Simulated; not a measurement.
**CuO: energy against volume**

The task, for CuO: make a base run at the listed cell, then follow the energy without spin against volume, then follow energy and moments against volume.

Program: an electronic-structure code. Level of theory: DFT r2SCAN+U, scalar-relativistic, plane waves, PAW. These are calculated values, not measurements.

## (1) The starting structure

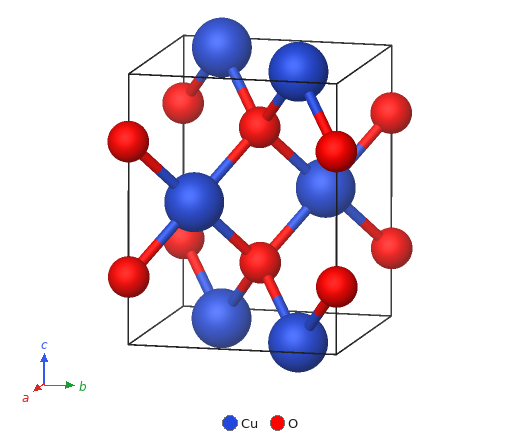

The starting structure, seen slightly off an axis (copper blue, oxygen red). Atoms on the faces are drawn again on the opposite ones. The cell drawn here is the conventional one.

The space group C2/c holds at a tolerance of 0.01 Å; at 0.001 Å the coordinates give P-1. Cell or atoms stand a little off a more symmetric structure (P4_2/mmc at a tolerance of 0.3 Å), so results at this geometry aren't those of that ideal crystal.

Structure file:

```cif
data_structure
_symmetry_space_group_name_H-M 'P 1'
_symmetry_Int_Tables_number 1
_cell_length_a 2.8795
_cell_length_b 2.8795
_cell_length_c 5.1764
_cell_angle_alpha 89.807
_cell_angle_beta 89.806
_cell_angle_gamma 89.223
_cell_volume 42.92
loop_
_atom_site_label
_atom_site_type_symbol
_atom_site_fract_x
_atom_site_fract_y
_atom_site_fract_z
_atom_site_occupancy
Cu1 Cu 0.50000 0.00000 0.50000 1
Cu2 Cu 0.00000 0.50000 0.00000 1
O1 O 0.00158 0.99833 0.25011 1
O2 O 0.99842 0.00167 0.74989 1
```

Source of the structure: the Materials Project (structure only). It is taken as it stands there.

## (2) A first look at the start

Contents of input.yaml:

```yaml
crystal:
  lattice:
    - [2.8795009639, 0.0, 0.0]
    - [0.039072758, 2.8792794796, 0.0]
    - [0.0174953863, 0.0172449008, 5.1763391994]
  atoms:
    - { symbol: Cu, position: [0.5, 0.0, 0.5], spin: 1.0 }
    - { symbol: Cu, position: [0.0, 0.5, 0.0], spin: 1.0 }
    - { symbol: O, position: [0.00157603, 0.99832822, 0.2501129] }
    - { symbol: O, position: [0.99842397, 0.00167178, 0.7498871] }
basis:
  ecutwfc: 500
kpoints:
  mp_grid: { grid: [6, 6, 4] }
hamiltonian:
  xc: r2scan
  hubbard: { sites: [{ species: Cu, l: d, u_eff: 4.0 }] }
scf:
  occupations: { method: gaussian, width: 0.1 }
output:
  forces: true
  stress: true
  eigenvalues: true
  populations: true
magnetization:
  spin_polarized: true
```

Run with:

```
dft run input.yaml --threads 1 --pin off --max-ram 2560MiB --backend cpu --events-out ev --progress --plain --runs-dir out
```

Output, shortened:

```text
Warning: RAYON_NUM_THREADS=1 ignored (pool sized by the plan → 1); use --threads N
Cu: projections on atomic orbitals take those of the free atom [Ne] 3s2 3p6 3d10 4s1, of charge +0.00 (hamiltonian.pseudopotentials.projection_atoms); the dataset's partial waves leave at most 2.0e-6 of an orbital's norm unspanned inside its sphere
O: projections on atomic orbitals take those of the free atom [He] 2s2 2p4, of charge +0.00 (hamiltonian.pseudopotentials.projection_atoms); the dataset's partial waves leave at most 1.9e-8 of an orbital's norm unspanned inside its sphere
[...]
Pseudopotentials: kind: paw
Pseudopotential: Cu, paw, valence charge 19, recommended cutoff 500 eV (meta_gga), Cu.paw
[...]
--- Forces (eV/Å), atoms counted from 1 ---
  atom   1  Cu     0.00000000     0.00000000     0.00000000
  atom   2  Cu     0.00000000     0.00000000     0.00000000
  atom   3  O     -0.00081824     0.00243257    -0.01662990
  atom   4  O      0.00081824    -0.00243257     0.01662990
[...]
--- Stress (GPa, compression-positive) ---
        1.685451       0.008987      -0.006674
        0.008995       1.579569       0.010642
       -0.006697       0.010618       1.830088
  P = ⅓ Tr σ = 1.6984 GPa (16.984 kbar)
--- Band table (eV; the first three rows and the last of 152) ---
[...]
Occupation matrices written to <dir>
--- Löwdin populations: 4 sites ---
  site symbol       q [e]    m [muB]
     0     Cu     17.8697     0.5993
     1     Cu     17.8701     0.5991
     2      O      7.0092     0.3967
     3      O      7.0092     0.3967
  spilling = 0.004837 (of n_electrons = 50.000000)
```

It took 2 min on 1 thread of Intel Xeon at 2.50GHz (Skylake/Cascade Lake), shared host; peak memory 0.67 GiB.

Site by site:

```tsv
atom	moment in the atom's sphere (μB)	Löwdin electrons
Cu1	0.69	17.87
Cu2	0.69	17.87
O3	0.31	7.01
O4	0.31	7.01
```

The Löwdin counts miss 0.24 of the 50 electrons, which the atomic orbitals do not span, so they are no charges.

From the probe: pressure 1.7 GPa, largest force 0.02 eV/Å, gap on this mesh 0.33 eV. The gap decides the next run's mesh: 12×12×8 points and a smearing of 0.02 eV.

## (3) The base run

Contents of input.yaml:

```yaml
crystal:
  lattice:
    - [2.8795009639, 0.0, 0.0]
    - [0.039072758, 2.8792794796, 0.0]
    - [0.0174953863, 0.0172449008, 5.1763391994]
  atoms:
    - { symbol: Cu, position: [0.5, 0.0, 0.5], spin: 0.75 }
    - { symbol: Cu, position: [0.0, 0.5, 0.0], spin: 0.75 }
    - { symbol: O, position: [0.00157603, 0.99832822, 0.2501129], spin: 0.35 }
    - { symbol: O, position: [0.99842397, 0.00167178, 0.7498871], spin: 0.35 }
basis:
  ecutwfc: 500
kpoints:
  mp_grid: { grid: [12, 12, 8] }
hamiltonian:
  xc: r2scan
  hubbard: { sites: [{ species: Cu, l: d, u_eff: 4.0 }] }
scf:
  occupations: { method: gaussian, width: 0.02 }
output:
  forces: true
  stress: true
  eigenvalues: true
  populations: true
  write_density: true
  write_potential: true
  elf: true
  volumetric_format: npy
magnetization:
  spin_polarized: true
```

Run with:

```
dft run input.yaml --threads 1 --pin off --max-ram 2560MiB --backend cpu --events-out ev --progress --plain --runs-dir out
```

Output, shortened:

```text
Warning: RAYON_NUM_THREADS=1 ignored (pool sized by the plan → 1); use --threads N
Cu: projections on atomic orbitals take those of the free atom [Ne] 3s2 3p6 3d10 4s1, of charge +0.00 (hamiltonian.pseudopotentials.projection_atoms); the dataset's partial waves leave at most 2.0e-6 of an orbital's norm unspanned inside its sphere
[...]
        1.673613       0.008223      -0.006787
        0.008231       1.567742       0.010533
       -0.006782       0.010537       1.832312
  P = ⅓ Tr σ = 1.6912 GPa (16.912 kbar)
--- Band table (eV; the first three rows and the last of 1160) ---
[...]
Occupation matrices written to <dir>
--- Löwdin populations: 4 sites ---
  site symbol       q [e]    m [muB]
     0     Cu     17.8696     0.5994
     1     Cu     17.8700     0.5993
     2      O      7.0092     0.3966
     3      O      7.0092     0.3966
  spilling = 0.004841 (of n_electrons = 50.000000)
```

Wall time 14 min (1 thread of Intel Xeon at 2.50GHz (Skylake/Cascade Lake), shared host); peak memory 2.1 GiB.

By site:

```tsv
atom	moment in the atom's sphere (μB)	Löwdin electrons
Cu1	0.69	17.87
Cu2	0.69	17.87
O3	0.31	7.01
O4	0.31	7.01
```

The Löwdin counts miss 0.24 of the 50 electrons, which the atomic orbitals do not span, so they are no charges.

The maps below are laid out on this run's own conventional cell (a, b, c = 4.100, 4.045, 5.176 Å).

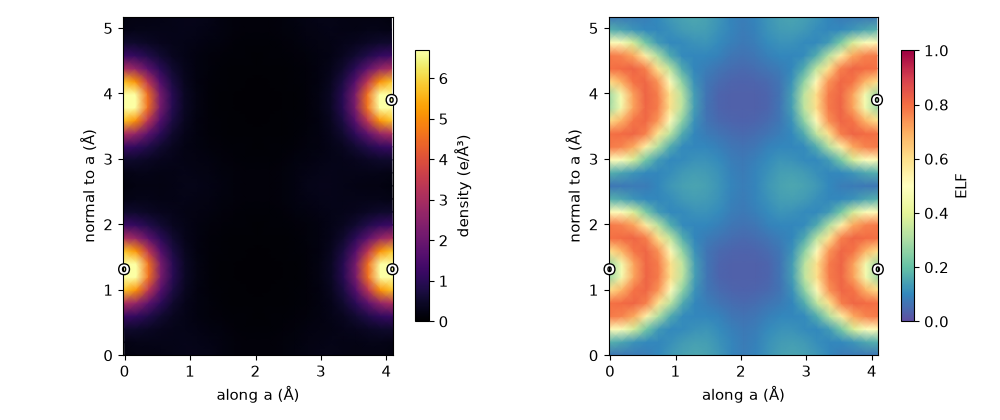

Density (left) and ELF (right) in a lattice plane of the grid's cell (edges 4.10 and 5.18 Å, at 0.002 of the third edge), which holds O. Only atoms in the plane are labelled; the density scale stops at 6.69 e/Å³. Both are smooth fields of the valence electrons: close to the nuclei they are not physical.

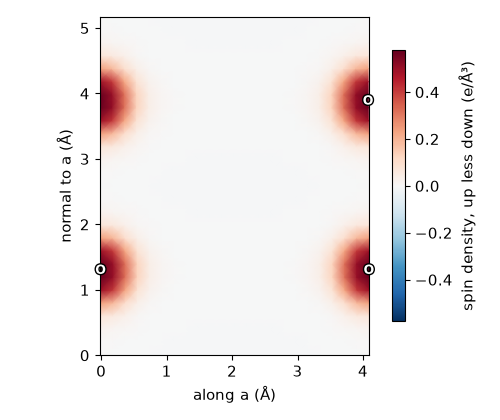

Spin density in a lattice plane of the grid's cell (edges 4.10 and 5.18 Å, at 0.002 of the third edge), which holds O.

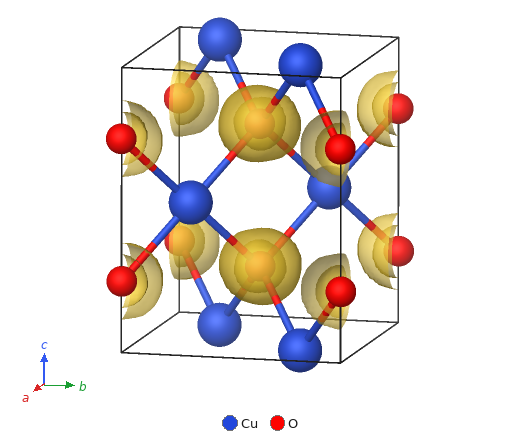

Surface of ELF = 0.78, drawn in one cell.

Maxima of ELF outside the ion cores: 0.84 in the shell around O, 0.6 Å from O.

Result: -3599.0121 eV/atom at zero smearing, pressure 1.69 GPa, largest force 0.017 eV/Å and a gap of 0.33 eV on the mesh. Site moments in spheres: Cu +0.69 (×2), O +0.31 (×2) μB; cell moment 2.00 μB. The log warns that the state wasn't tested for a lower one.

## (4) V/V0 = 1.2, start: no spin polarisation

Contents of input.yaml:

```yaml
crystal:
  lattice:
    - [3.0599263743, 0.0, 0.0]
    - [0.0415210011, 3.0596910121, 0.0]
    - [0.0185916222, 0.0183254416, 5.5006812072]
  atoms:
    - { symbol: Cu, position: [0.5, 0.0, 0.5] }
    - { symbol: Cu, position: [0.0, 0.5, 0.0] }
    - { symbol: O, position: [0.00157603, 0.99832822, 0.2501129] }
    - { symbol: O, position: [0.99842397, 0.00167178, 0.7498871] }
basis:
  ecutwfc: 500
kpoints:
  mp_grid: { grid: [12, 12, 8] }
hamiltonian:
  xc: r2scan
  hubbard: { sites: [{ species: Cu, l: d, u_eff: 4.0 }] }
scf:
  occupations: { method: gaussian, width: 0.02 }
output:
  forces: true
  stress: true
  eigenvalues: true
```

Run with:

```
dft run input.yaml --threads 1 --pin off --max-ram 2560MiB --backend cpu --events-out ev --progress --plain --runs-dir out
```

Output, shortened:

```text
Warning: RAYON_NUM_THREADS=1 ignored (pool sized by the plan → 1); use --threads N
Cu: projections on atomic orbitals take those of the free atom [Ne] 3s2 3p6 3d10 4s1, of charge +0.00 (hamiltonian.pseudopotentials.projection_atoms); the dataset's partial waves leave at most 2.0e-6 of an orbital's norm unspanned inside its sphere
[...]
  atom   1  Cu     0.00000000     0.00000000     0.00000000
  atom   2  Cu     0.00000000     0.00000000     0.00000000
  atom   3  O     -0.00984431     0.01079215    -0.00345066
  atom   4  O      0.00984431    -0.01079215     0.00345066
[...]
--- Stress (GPa, compression-positive) ---
      -16.105327      -0.180750      -0.064287
       -0.180750     -16.083201      -0.061510
       -0.064286      -0.061510     -25.864949
  P = ⅓ Tr σ = -19.3512 GPa (-193.512 kbar)
--- Band table (eV; the first three rows and the last of 580) ---
[...]
Occupation matrices written to <dir>
```

It took 6.2 min on 1 thread of Intel Xeon at 2.50GHz (Skylake/Cascade Lake), shared host; peak memory 1.8 GiB.

This run gives -3598.7114 eV/atom at zero smearing, pressure -19.35 GPa, largest force 0.015 eV/Å and no gap on the mesh. The log warns that the count of filled bands differs between k-points.

## (5) V/V0 = 1.3, start: no spin polarisation

input.yaml: that of step 4 with these lines changed.

```diff
@@ -2,5 +2,5 @@
   lattice:
-    - [3.0599263743, 0.0, 0.0]
-    - [0.0415210011, 3.0596910121, 0.0]
-    - [0.0185916222, 0.0183254416, 5.5006812072]
+    - [3.1426668588, 0.0, 0.0]
+    - [0.04264373, 3.1424251324, 0.0]
+    - [0.0190943401, 0.018820962, 5.6494197625]
   atoms:
@@ -23 +23,5 @@
   eigenvalues: true
+  write_density: true
+  write_potential: true
+  elf: true
+  volumetric_format: npy
```

Run with:

```
dft run input.yaml --threads 1 --pin off --max-ram 2560MiB --backend cpu --events-out ev --progress --plain --runs-dir out
```

Output:

```text
Warning: RAYON_NUM_THREADS=1 ignored (pool sized by the plan → 1); use --threads N
Cu: projections on atomic orbitals take those of the free atom [Ne] 3s2 3p6 3d10 4s1, of charge +0.00 (hamiltonian.pseudopotentials.projection_atoms); the dataset's partial waves leave at most 2.0e-6 of an orbital's norm unspanned inside its sphere
O: projections on atomic orbitals take those of the free atom [He] 2s2 2p4, of charge +0.00 (hamiltonian.pseudopotentials.projection_atoms); the dataset's partial waves leave at most 1.9e-8 of an orbital's norm unspanned inside its sphere
Engine: dft, x86_64-unknown-linux-gnu
[... 2 set-up lines as earlier in the session ...]
Pseudopotential: O, paw, valence charge 6, recommended cutoff 500 eV (meta_gga), O.paw
Functional definition: r2SCAN
  parameter k0 = 0.174
  parameter k1 = 0.065
  parameter a1 = 4.9479
  exchange = r2scan_x(k0 = k0, k1 = k1, a1 = a1)
  correlation = r2scan_c
Crystal: 4 atoms, lattice volume = 55.791 Å³
Basis set: ecut = 500 eV, 1411 PW (Γ), exchange–correlation on 96×96×180 points (64 copies of the dense FFT grid, shifted against one another)
Bands: 30, of which v1, the nominal top of the filled ones, is band 25 counted from 1 (24 counted from 0)
Symmetry: 2 space group operations
Space group: P-1 (ITA 2), of the structure as read, at distance tolerance 3.8e-5 Å
k-points: 580 of 1152
Non-local potential: Cu, projectors of the file, l = 0: 3, l = 1: 2, l = 2: 3, l = 3: 1
Non-local potential: O, projectors of the file, l = 0: 2, l = 1: 2, l = 2: 1
PAW form: soft (Blöchl's): semilocal exchange-correlation on the pseudo side does not see the compensation charge
PAW frozen core: Cu, regenerated for the run's functional (the file was generated under x = pbe(κ = 0.804, μ = 0.2195149727645171), c = pbe(β = 0.06672455060314922))
PAW frozen core: O, regenerated for the run's functional (the file was generated under x = pbe(κ = 0.804, μ = 0.2195149727645171), c = pbe(β = 0.06672455060314922))
PAW one-centre angular grid: Cu, 590 points (default); XC on 160 Gauss nodes
PAW one-centre angular grid: O, 302 points (default); XC on 160 Gauss nodes
Initial density: superposition of atomic densities (chi_scale 0.1, normalization cell, long waves of neutral atoms under a Hubbard term (reshape's long-wave potential 0.00 eV rms, cloud 1.98 Å wide))
Initial wavefunctions: pseudopotential atomic-orbital guess
Functional: x = r2scan, c = r2scan; τ floored in thin density (d = 2e-4 eV/Å³)
SCF iter   1: F=—  HF=-14394.600291 eV  |F-HF|=—  |Δ(HF+E_count)|=         —  Δρ=1.12e-1  dr2=5.11e0  dr2_τ=3.40e-2  ethr=3.10e-3  ⟨swp⟩=4.7  Hψ=62188  notcnv=0
preconditioner: auto → LDOS  [metal: Δε(μ)=0.001 eV  Ē_g=11.441 eV  σ=0.020 eV  W_gap=0.03  n_scr=16 (ndim 8)  ℏωp=29.0 eV  f_vac=0.074  D(μ)=2.09/eV (n_scr^D=16)  β→1.0]
SCF iter   2: F=—  HF=-14400.734064 eV  |F-HF|=—  |Δ(HF+E_count)|=    6.13e0  Δρ=3.11e-1  dr2=3.32e1  dr2_τ=5.45e-1  ethr=3.10e-3  ⟨swp⟩=3.9  Hψ=47211  notcnv=0  defer=468  recentre
SCF iter   3: F=—  HF=-14394.150854 eV  |F-HF|=—  |Δ(HF+E_count)|=    6.58e0  Δρ=4.65e-2  dr2=7.69e-1  dr2_τ=3.88e-2  ethr=3.10e-3  ⟨swp⟩=3.9  Hψ=48636  notcnv=0  defer=449
SCF iter   4: F=—  HF=-14394.293220 eV  |F-HF|=—  |Δ(HF+E_count)|=   1.42e-1  Δρ=2.80e-2  dr2=2.90e-1  dr2_τ=5.66e-3  ethr=1.54e-3  ⟨swp⟩=2.1  Hψ=29786  notcnv=0  defer=476
SCF iter   5: F=—  HF=-14394.289575 eV  |F-HF|=—  |Δ(HF+E_count)|=   3.64e-3  Δρ=2.48e-2  dr2=2.34e-1  dr2_τ=2.69e-3  ethr=5.80e-4  ⟨swp⟩=2.2  Hψ=30105  notcnv=0  defer=473
SCF iter   6: F=—  HF=-14394.264833 eV  |F-HF|=—  |Δ(HF+E_count)|=   2.47e-2  Δρ=6.35e-3  dr2=6.50e-3  dr2_τ=1.74e-3  ethr=4.68e-4  ⟨swp⟩=2.1  Hψ=24763  notcnv=0  defer=473
SCF iter   7: F=—  HF=-14394.267406 eV  |F-HF|=—  |Δ(HF+E_count)|=   2.57e-3  Δρ=4.47e-3  dr2=3.41e-3  dr2_τ=7.06e-4  ethr=1.30e-5  ⟨swp⟩=2.2  Hψ=27004  notcnv=0  defer=476
SCF iter   8: F=—  HF=-14394.268976 eV  |F-HF|=—  |Δ(HF+E_count)|=   1.57e-3  Δρ=2.41e-3  dr2=1.48e-3  dr2_τ=1.52e-4  ethr=6.81e-6  ⟨swp⟩=2.0  Hψ=28048  notcnv=0  defer=476
SCF iter   9: F=—  HF=-14394.269179 eV  |F-HF|=—  |Δ(HF+E_count)|=   2.03e-4  Δρ=6.75e-4  dr2=1.14e-4  dr2_τ=1.53e-5  ethr=2.97e-6  ⟨swp⟩=2.7  Hψ=26045  notcnv=0  defer=476
SCF iter  10: F=—  HF=-14394.269256 eV  |F-HF|=—  |Δ(HF+E_count)|=   7.71e-5  Δρ=1.22e-3  dr2=6.52e-4  dr2_τ=5.62e-6  ethr=2.27e-7  ⟨swp⟩=2.8  Hψ=31655  notcnv=0  defer=476
SCF iter  11: F=—  HF=-14394.269217 eV  |F-HF|=—  |Δ(HF+E_count)|=   3.89e-5  Δρ=4.19e-4  dr2=8.01e-5  dr2_τ=1.50e-6  ethr=2.27e-7  ⟨swp⟩=2.0  Hψ=23459  notcnv=0  defer=476
SCF iter  12: F=—  HF=-14394.269205 eV  |F-HF|=—  |Δ(HF+E_count)|=   1.19e-5  Δρ=1.60e-4  dr2=4.42e-6  dr2_τ=6.35e-7  ethr=1.60e-7  ⟨swp⟩=1.2  Hψ=17184  notcnv=0  defer=476
SCF iter  13: F=—  HF=-14394.269207 eV  |F-HF|=—  |Δ(HF+E_count)|=   2.24e-6  Δρ=1.68e-4  dr2=1.17e-5  dr2_τ=2.32e-7  ethr=8.83e-9  ⟨swp⟩=2.3  Hψ=27083  notcnv=0  defer=476
SCF iter  14: F=—  HF=-14394.269207 eV  |F-HF|=—  |Δ(HF+E_count)|=   5.77e-7  Δρ=5.80e-5  dr2=8.18e-7  dr2_τ=7.45e-8  ethr=8.83e-9  ⟨swp⟩=1.0  Hψ=16926  notcnv=0  defer=476
SCF iter  15: F=—  HF=-14394.269207 eV  |F-HF|=—  |Δ(HF+E_count)|=   1.17e-7  Δρ=2.99e-5  dr2=2.94e-7  dr2_τ=1.77e-8  ethr=1.64e-9  ⟨swp⟩=1.8  Hψ=24364  notcnv=0  defer=476
SCF iter  16: F=-14394.269207 eV  HF=-14394.269207 eV  |F-HF|=9.14e-9  |Δ(HF+E_count)|=   1.12e-8  Δρ=1.04e-5  dr2=1.27e-8  dr2_τ=5.26e-9  ethr=2.00e-10  ⟨swp⟩=9.7  Hψ=104836  notcnv=0
SCF 1 converged in 16 iterations: F = -14394.269207 eV  dr2 = 1.27e-8
SCF converged after 16 iterations
Free energy (F): -14394.269207 eV
Harris-Foulkes:  -14394.269207 eV  (|F-HF|=9.14e-9)
Internal energy: -14394.268418 eV  (E = F + TS)
E sigma→0 (E₀):  -14394.268812 eV
Entropy (-TS):   -0.000789 eV (-0.197 meV/atom)
Fermi energy:    6.350584 eV
--- Per-component energies (eV) ---
  E_band       = -1159.605142
  E_kinetic    = 932.902807
  E_local      = -10994.424328  (includes V_loc(G=0)·N_el)
  E_nonlocal   = 899.491913
  E_hartree    = 4763.143700
  E_xc         = -304.912213
  E_vxc        = -446.380859  (∫ρ·V_xc dr)
  E_hubbard    = 1.552816  (on-site DFT+U / exact-exchange correction)
  E_vhub       = -35.016628  (the Hubbard potential's part of the band-sum identity)
  E_paw        = -3684.632987  (= ΣΔE_a)
  E_vpaw       = -1072.861498  (= ΣTr[D̂ρ^β])
  E_aug_tail   = 0.002145  (compensation charges beyond the density's cutoff)
  E_vtau       = 30.393278  (kinetic-family band-sum trace: ∫τ·v_τ [+ j·A + Jᵃ·Aᵃ] dr)
  E_ewald      = -6006.726173
  E_core_change = -0.666098  (= ΣΔE_core)
  E_smearing   = -0.000789  (= −TS)
  E_closure    = 0.000000  (closes the sum)
  Σ components = -14394.269207   (vs F -14394.269207, Δ=0.00e0)
--- Forces (eV/Å), atoms counted from 1 ---
  atom   1  Cu     0.00000000     0.00000000     0.00000000
  atom   2  Cu     0.00000000     0.00000000     0.00000000
  atom   3  O     -0.01217915     0.01291190    -0.00249825
  atom   4  O      0.01217915    -0.01291190     0.00249825
  max |Σ_I F_I| component: 0.00e0 eV/Å
--- Stress (GPa, compression-positive) ---
      -19.486619      -0.212470      -0.081944
       -0.212471     -19.455654      -0.082250
       -0.081944      -0.082250     -30.852120
  P = ⅓ Tr σ = -23.2648 GPa (-232.648 kbar)
--- Band table (eV; the first three rows and the last of 580) ---
  k-point 0: bands = ["-108.6478", "-108.6431", "-64.5836", "-64.5803", "-64.5787", "-64.5749", "-64.2840", "-64.2806", "-12.4684", "-11.7388", "0.1100", "2.1006", "2.1189", "2.6223", "2.7974", "2.9302", "3.3466", "3.3978", "3.4491", "3.4600", "3.9790", "4.1784", "4.1810", "4.6825", "6.8897", "6.9162", "7.8107", "13.0709", "13.2605", "19.8610"]
  k-point 1: bands = ["-108.6477", "-108.6431", "-64.5836", "-64.5802", "-64.5787", "-64.5749", "-64.2840", "-64.2806", "-12.4434", "-11.7699", "0.2099", "2.1194", "2.1369", "2.5803", "2.8049", "2.9159", "3.3335", "3.3405", "3.3486", "3.3959", "3.9619", "4.3127", "4.3180", "4.5121", "6.8467", "6.8720", "8.0314", "12.2472", "14.1737", "19.9152"]
  k-point 2: bands = ["-108.6477", "-108.6430", "-64.5836", "-64.5802", "-64.5787", "-64.5749", "-64.2840", "-64.2806", "-12.3712", "-11.8566", "0.4981", "2.1719", "2.1870", "2.3975", "2.8248", "2.8942", "3.1221", "3.1246", "3.3540", "3.3904", "3.9177", "4.1792", "4.5706", "4.5787", "6.7349", "6.7564", "8.5590", "11.4156", "15.2626", "19.8729"]
  k-point 579: bands = ["-108.6473", "-108.6427", "-64.5875", "-64.5825", "-64.5795", "-64.5743", "-64.2874", "-64.2840", "-11.6949", "-11.6938", "1.7717", "1.7751", "1.8100", "1.8146", "2.3021", "2.3034", "2.9905", "2.9940", "3.3446", "3.3497", "4.3501", "4.3514", "4.5256", "4.5282", "5.8686", "5.8703", "11.6158", "11.6160", "15.8753", "15.8839"]
Occupation matrices written to <dir>
```

Run time: 6.7 min. Hardware: 1 thread of Intel Xeon at 2.50GHz (Skylake/Cascade Lake), shared host; peak memory 1.9 GiB.

Axes a, b and c in the maps are those of this run's conventional cell (a, b, c = 4.474, 4.414, 5.649 Å).

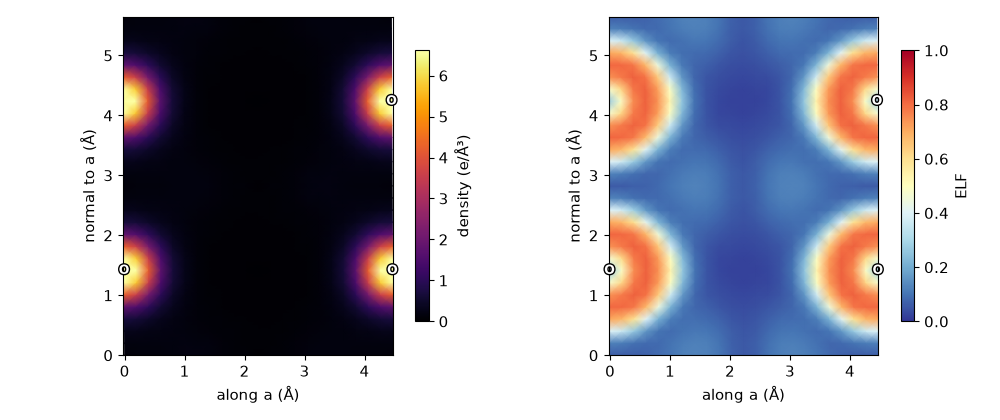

Density (left) and ELF (right) in a lattice plane of the grid's cell (edges 4.47 and 5.65 Å, at 0.002 of the third edge), which holds O. Only atoms in the plane are labelled; the density scale stops at 6.61 e/Å³. Both are smooth fields of the valence electrons: close to the nuclei they are not physical.

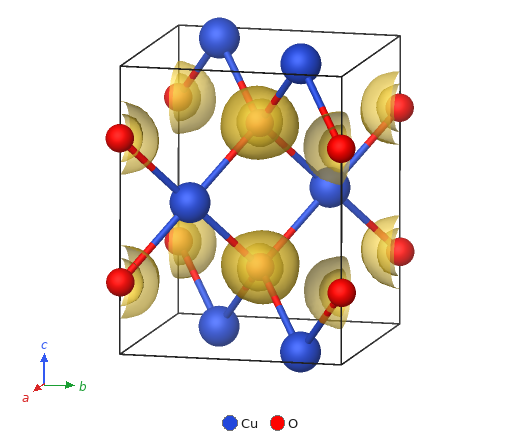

Surface of ELF = 0.78, drawn in one cell.

Maxima of ELF outside the ion cores: 0.84 in the shell around O, 0.6 Å from O.

Result: -3598.5672 eV/atom at zero smearing, pressure -23.26 GPa, largest force 0.018 eV/Å and no gap on the mesh. The log warns that the count of filled bands differs between k-points.

(Part 1 of 2 ends here.)
